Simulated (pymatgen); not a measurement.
# Reading strain from powder lines: K₂CrF₆

K₂CrF₆ in the trigonal space group R3̄m, a = 5.731 Å and c = 14.096 Å (computed by DFT). Kinematic patterns for Cu Kα radiation (1.5418 Å), computed for this cell and for copies with all axes scaled by −1.0 % and +0.5 %.

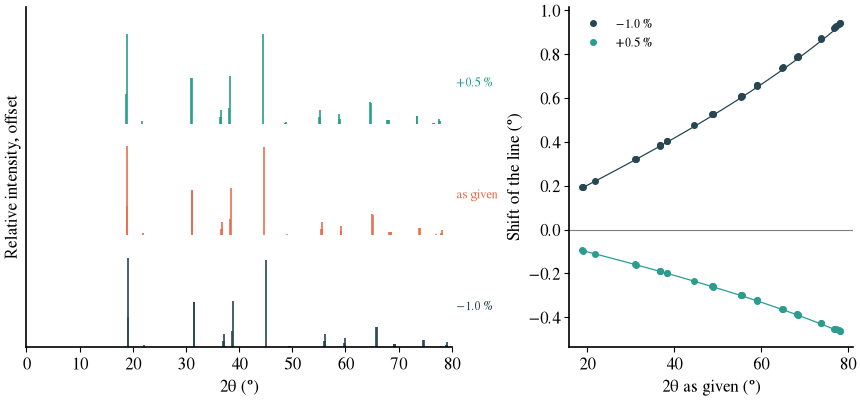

When every axis shrinks by 1.0 %, (003) at 18.89° moves by 0.19° and (042) at 78.23° by 0.94°. Differentiating Bragg's law gives Δ(2θ) = −2 tan θ · Δd/d (the curves on the right), so the same strain shifts lines at high angles most. That's why lattice constants are best taken from them. The run says nothing on whether this crystal structure is the stable one.

Wall times of the underlying runs (pymatgen, X-ray powder pattern, K2CrF6): 3 runs, 2 to 2.9 s each, on 1 thread of Arm Neoverse N1, shared host.
